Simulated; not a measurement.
**SnO2: single-point calculation**

System: SnO2 (R-3m, 3 atoms in the cell).
Method: DFT, PBE, dispersion d3bj, plane waves, PAW, PAW set soft_1, no spin polarisation.

The structure derives from a Materials Project entry.

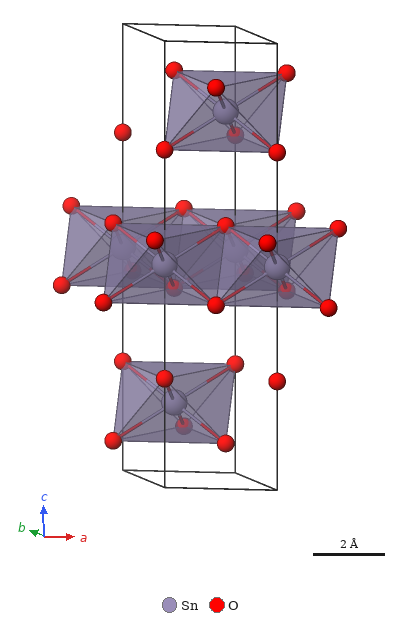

Fig. 1: The input geometry (polyhedral view of the cell 3 times as large as that of the calculation, set on its symmetry axes, seen slightly off an axis; polyhedra are completed across the faces of the cell). An atom can appear more than once, as a periodic image.

**Input**
```yaml
crystal:
  lattice:
    - [1.618626461, 0.934514423, 4.291825746]
    - [-1.618626461, 0.934514423, 4.291825746]
    - [0.0, -1.8690288459, 4.291825746]
  atoms:
    - { symbol: Sn, position: [0.5, 0.5, 0.5] }
    - { symbol: O, position: [0.2436000193, 0.2436000193, 0.2436000193] }
    - { symbol: O, position: [0.7563999807, 0.7563999807, 0.7563999807] }
basis:
  ecutwfc: 520.0
  ecutrho_ratio: 4
kpoints:
  mp_grid: { grid: [12, 12, 12] }
hamiltonian:
  xc: pbe
  pseudopotentials: { kind: paw, paw: { folder: soft_1 } }
  dispersion: d3bj
scf:
  occupations: { method: gaussian, width: 0.02 }
output:
  forces: true
  eigenvalues: true
  stress: true
```

Machine: 2 threads of AMD EPYC (Zen 3), 32 GiB of memory available, shared host.

Command:
```bash
dft run input.yaml --threads 2 --pin off --max-ram 4096MiB --backend cpu --events-out ev --progress --plain --runs-dir out
```

**Output**
```
basis.fft_grid_basis auto: the FFT boxes are laid along the combinations [[1, 0, -1], [0, 1, -1], [0, 0, 1]] of the cell's own vectors, 3.237, 3.237 and 4.681 Å long. The dense box has 25×25×36 points. Along the cell's own vectors, as sized, it would have 36×36×36, 2.07 times as many. Of the 12 symmetry operations that the crystal satisfies within crystal.symmetry.tolerance (time reversal apart; of a slab, those that keep its plane) the dense box along the cell's own vectors carries 12, and the one as laid loses 8 of those. basis.fft_grid_basis: typed keeps the cell's own vectors: state it where this run's energies or levels are differenced outside the engine with another run's, or held beside a run that keeps those vectors.
Engine: dft, x86_64-unknown-linux-gnu
Pseudopotentials: kind: paw
Pseudopotential: Sn, paw, valence charge 14, recommended cutoff 420 eV (normal), [file]
Pseudopotential: O, paw, valence charge 6, recommended cutoff 420 eV (normal), [file]
Functional definition: PBE
  parameter kappa = 0.804
  parameter beta = 0.06672455060314922
  exchange = pbe_x(kappa = kappa, mu = beta*pi^2/3)
  correlation = pbe_c(beta = beta)
Crystal: 3 atoms, lattice volume = 38.952 Å³
Basis set: ecut = 520 eV, 1029 PW (Γ), FFT grids on a1−a3, a2−a3, a3, exchange–correlation on 50×50×72 points (8 copies of the dense FFT grid, shifted against one another)
Bands: 17, of which v1, the nominal top of the filled ones, is band 13 counted from 1 (12 counted from 0)
Symmetry: 12 space group operations
Space group: R-3m (ITA 166), of the structure as read, at distance tolerance 3.4e-5 Å
k-points: 189 of 1728
Non-local potential: Sn, projectors of the file, l = 0: 2, l = 1: 2, l = 2: 2, l = 3: 1
Non-local potential: O, projectors of the file, l = 0: 2, l = 1: 2, l = 2: 1
PAW form: soft (Blöchl's): semilocal exchange-correlation on the pseudo side does not see the compensation charge
PAW one-centre angular grid: Sn, 590 points (default); XC on 64 Gauss nodes
PAW one-centre angular grid: O, 110 points (default); XC on 64 Gauss nodes
Initial density: superposition of atomic densities (chi_scale 0.1, normalization cell, long waves kept (reshape's long-wave potential 0.05 eV rms))
Initial wavefunctions: pseudopotential atomic-orbital guess
Functional: x = pbe(κ = 0.804, μ = 0.2195149727645171), c = pbe(β = 0.06672455060314922)
SCF iter   1: F=—  HF=-7159.540510 eV  |F-HF|=—  |Δ(HF+E_count)|=         —  Δρ=6.66e-2  dr2=1.41e0  ethr=3.10e-3  ⟨swp⟩=6.1  Hψ=18654  notcnv=0
preconditioner: auto → none  [insulator: Δε(μ)=1.896 eV  Ē_g=20.306 eV  σ=0.020 eV  W_gap=1.00  n_scr=14 (ndim 8)  ℏωp=30.3 eV  f_vac=0.023  D(μ)=0.00/eV (n_scr^D=0)  ε∞_Penn≈3.2]
SCF iter   2: F=—  HF=-7159.220922 eV  |F-HF|=—  |Δ(HF+E_count)|=   3.20e-1  Δρ=3.44e-2  dr2=1.98e-1  ethr=3.10e-3  ⟨swp⟩=3.1  Hψ=7890  notcnv=0
SCF iter   3: F=—  HF=-7159.210423 eV  |F-HF|=—  |Δ(HF+E_count)|=   1.05e-2  Δρ=1.29e-2  dr2=6.09e-2  ethr=7.60e-4  ⟨swp⟩=2.3  Hψ=5445  notcnv=0
SCF iter   4: F=—  HF=-7159.205343 eV  |F-HF|=—  |Δ(HF+E_count)|=   5.08e-3  Δρ=3.70e-3  dr2=2.19e-3  ethr=2.34e-4  ⟨swp⟩=2.1  Hψ=5741  notcnv=0
SCF iter   5: F=—  HF=-7159.206050 eV  |F-HF|=—  |Δ(HF+E_count)|=   7.07e-4  Δρ=3.80e-4  dr2=1.91e-5  ethr=8.42e-6  ⟨swp⟩=2.2  Hψ=5328  notcnv=0
SCF iter   6: F=—  HF=-7159.206070 eV  |F-HF|=—  |Δ(HF+E_count)|=   2.03e-5  Δρ=7.73e-5  dr2=7.54e-7  ethr=7.35e-8  ⟨swp⟩=2.0  Hψ=4719  notcnv=0
SCF iter   7: F=-7159.206072 eV  HF=-7159.206072 eV  |F-HF|=2.54e-8  |Δ(HF+E_count)|=   1.19e-6  Δρ=8.92e-6  dr2=1.28e-8  ethr=3.85e-10  ⟨swp⟩=7.0  Hψ=16416  notcnv=0
SCF 1 converged in 7 iterations: F = -7159.206072 eV  dr2 = 1.28e-8
  greatest PAW one-centre occupation: 0.996 electrons in one spin orbital (limit 2), on the Sn atom at site 0 (counted from 0), in its partial waves of l = 2
```

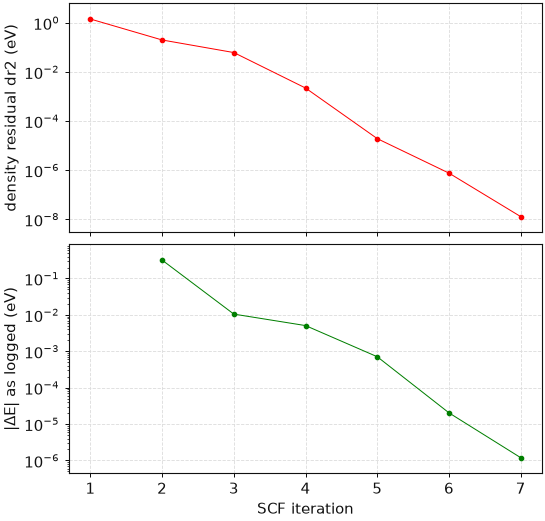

Fig. 2: Convergence of the self-consistent field: density residual dr2 and size of the energy change against the SCF iteration. The residual falls at every step.

```
SCF converged after 7 iterations
Free energy (F): -7159.206072 eV
Harris-Foulkes:  -7159.206072 eV  (|F-HF|=2.54e-8)
Internal energy: -7159.206072 eV  (E = F + TS)
E sigma→0 (E₀):  -7159.206072 eV
Fermi energy:    8.804754 eV
--- Per-component energies (eV) ---
  E_band       = -89.250744
  E_kinetic    = 506.614673
  E_local      = -1789.043950  (includes V_loc(G=0)·N_el)
  E_nonlocal   = 250.004179
  E_hartree    = 810.206667
  E_xc         = -267.994991
  E_vxc        = -261.969155  (∫ρ·V_xc dr)
  E_paw        = -4698.645292  (= ΣΔE_a)
  E_vpaw       = -415.271919  (= ΣTr[D̂ρ^β])
  E_aug_tail   = 0.000491  (compensation charges beyond the density's cutoff)
  E_ewald      = -1969.744671
  E_disp       = -0.603177  (pairwise vdW)
  E_smearing   = -0.000000  (= −TS)
  E_closure    = -0.000000  (closes the sum)
  Σ components = -7159.206072   (vs F -7159.206072, Δ=0.00e0)
--- Forces (eV/Å), atoms counted from 1 ---
  atom   1  Sn     0.00000000     0.00000000    -0.00000000
  atom   2  O      0.00000000     0.00000000     0.00021011
  atom   3  O      0.00000000    -0.00000000    -0.00021011
  max |Σ_I F_I| component: 6.25e-31 eV/Å
--- Stress (GPa, compression-positive) ---
        0.009310       0.000000       0.000000
        0.000000       0.009310      -0.000000
        0.000000      -0.000000      -0.000985
  P = ⅓ Tr σ = 0.0059 GPa (0.059 kbar)
--- Band table (eV; the first three rows and the last of 189) ---
  k-point 0: bands = ["-12.2254", "-11.9963", "-11.9963", "-11.8081", "-11.8081", "-10.2876", "-8.2286", "3.8331", "6.5371", "6.5371", "6.7882", "6.7882", "8.0179", "9.5916", "13.4813", "18.7064", "18.7064"]
  k-point 1: bands = ["-12.1974", "-12.0496", "-11.9817", "-11.8225", "-11.8086", "-10.2386", "-8.1318", "3.7942", "6.0221", "6.3207", "6.6585", "6.9007", "7.9968", "10.0968", "13.7699", "18.1411", "18.8710"]
  k-point 2: bands = ["-12.2379", "-12.0853", "-11.9456", "-11.8471", "-11.8059", "-10.0817", "-7.8918", "3.5731", "5.2832", "5.9406", "6.1788", "7.0048", "7.9099", "11.1235", "14.4823", "17.2496", "19.3041"]
  k-point 188: bands = ["-12.2308", "-11.9951", "-11.9951", "-11.8074", "-11.8074", "-9.9796", "-8.6196", "4.3941", "6.1448", "6.3364", "6.3364", "6.9401", "6.9401", "11.5198", "13.7660", "19.1431", "19.1431"]
```

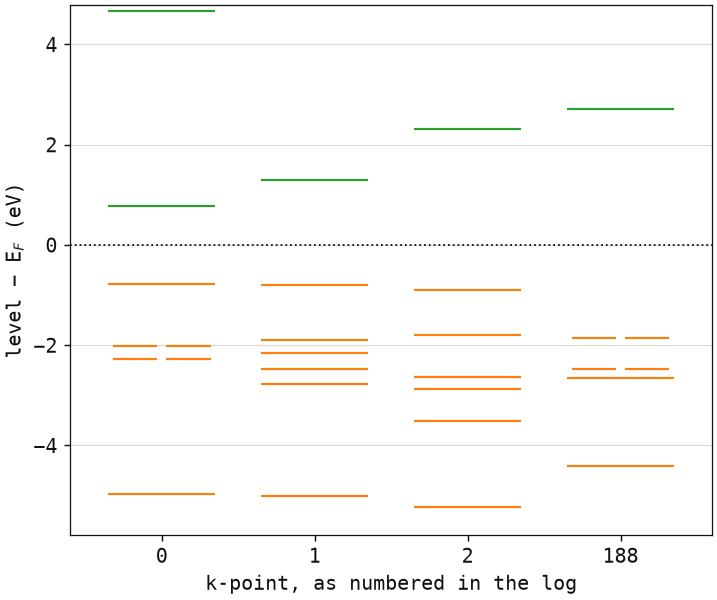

Fig. 3: Kohn–Sham levels near the Fermi level (dotted) at the few k-points that the log prints; levels within 0.02 eV of each other stand side by side. Among these points the highest filled and lowest empty levels are 1.57 eV apart, which is the gap on the mesh.

**Summary**

- outcome: converged
- space group (tolerance 0.01 Å): R-3m (166)
- electrons treated: 26
- free energy: −7159.2061 eV
- Fermi energy: 8.805 eV
- gap on the k-point mesh: 1.57 eV
- pressure: 0.01 GPa
- largest force (length of the vector): under 0.001 eV/Å
- wall time: 4.3 s (CPU time 8.3 s)
- peak memory: 0.47 GiB

Settings chosen away from the usual ones: basis.ecutrho_ratio set to 4.
